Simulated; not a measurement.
## SiC (Moissanite 3C, F-43m): optical mode 2 T2, doublet against strain, fitted and tested on a withheld row

System: SiC (Moissanite 3C, F-43m), 1 C and 1 Si in the cell. From the study “SiC (Moissanite 3C, F-43m) under biaxial strain in the (001) plane”.

Method: DFT PBE, scalar-relativistic, plane waves, PAW; PAW set soft_1. Settings shared by all rows: cutoff 420 eV. These are harmonic frequencies at zero temperature: anharmonic shifts, linewidths and thermal expansion are left out. Only the zone centre was solved, so an instability at another wavevector cannot show here.

Without the LO-TO term; optical modes are counted from below at rest and tracked from member to member by their patterns, and modes that stay within 0.3 cm⁻¹ of each other stand once; labels, where given, are those at rest; the edges not held and the atoms are relaxed in each cell.

Results; the value marked ? is withheld:

```tsv
strain (%)	optical mode 2 T2, doublet (cm⁻¹)
-4	814.35
-3	805.21
-2	795.58
-1	785.48
0	774.91
1	763.89
2	?
3	740.51
4	728.14
```

What optical mode 2 T2, doublet should the row at strain = 2 % hold? Fit a suitable law to the other rows.

**Law.** A mode that keeps its pattern shifts smoothly with strain, linearly at first; a cubic holds the slope and its change. In symbols, ω = c0 + c1 x + c2 x² + c3 x³, x in %, with optical mode 2 T2, doublet in cm⁻¹.

**Fit.** Least squares on 8 rows gives c0 = 774.915, c1 = -10.7944, c2 = -0.22914 and c3 = 0.0011462.

```tsv
strain (%)	computed	fit	computed − fit
-4	814.35	814.353	-0.003
-3	805.21	805.205	0.005
-2	795.58	795.578	0.002
-1	785.48	785.479	0.001
0	774.91	774.915	-0.005
1	763.89	763.893	-0.003
3	740.51	740.500	0.010
4	728.14	728.145	-0.005
```

At zero strain the mode shifts by -10.8 cm⁻¹, or -1.39 %, for each percent of strain.

**Prediction.** At strain = 2 % the law predicts 752.419 cm⁻¹. The computed value is 752.43 cm⁻¹, 0.011 above the prediction (under 0.1 % of it). The row lies between fitted rows, so this is an interpolation. The miss is 2.4 times the rms residual of the fit, 0.005.

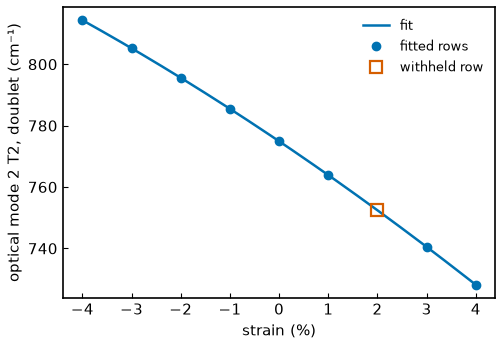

The rows, the fitted law and the withheld row.

Wall times in the study that this comes from, which may hold more runs than are used here (PBE, SiC, 2 atoms, cutoff 420 eV), all on 4 threads of Arm Neoverse V1, shared host:

| run | k-mesh | runs | wall time |
| --- | --- | --- | --- |
| cell relaxation | 10×10×10 | 1 | 2.5 s |
| cell relaxation | 12×12×12 | 9 | 1.3 to 6.2 s each |
| DFPT phonons | 12×12×12 | 9 | 11 to 34 s each |

[Logs are printed without paths, hosts, clocks, repeated set-up lines and the standing remarks that a program may print on its own settings, such as how far it seeks lower states.]

[Hosts, paths, dates, database ids (printed as entryN), source tags and the programs' standing remarks are cut or masked in the printed files.]
